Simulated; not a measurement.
# Ge: why a crystal expands when it is heated

Germanium (Ge), cubic, space group Fd3̄m (No. 227). Phonons at six volumes (LDA) give the vibrational free energy that is added to the static energy. Triangles mark the minima; the curves are shifted so that they don't overlap.

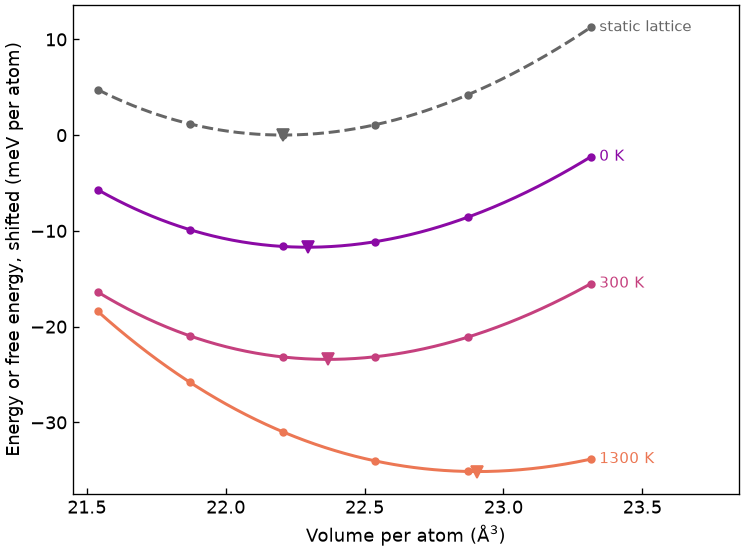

Zero-point vibrations alone move the best volume from 22.21 to 22.30 Å³ per atom, by 0.40 %. At 1300 K the minimum lies at 22.91 Å³, 2.7 % above that at 0 K. Where phonons soften on expansion, a larger volume gains entropy, and with temperature that outweighs the elastic cost.

Values given without a source come from calculations.

Measured cost: 3 min on 8 threads of Arm Neoverse V2, shared host (DFPT phonons, LDA, Ge, 2 atoms, k-mesh 16×16×16, cutoff 420 eV, q-mesh 4×4×4).
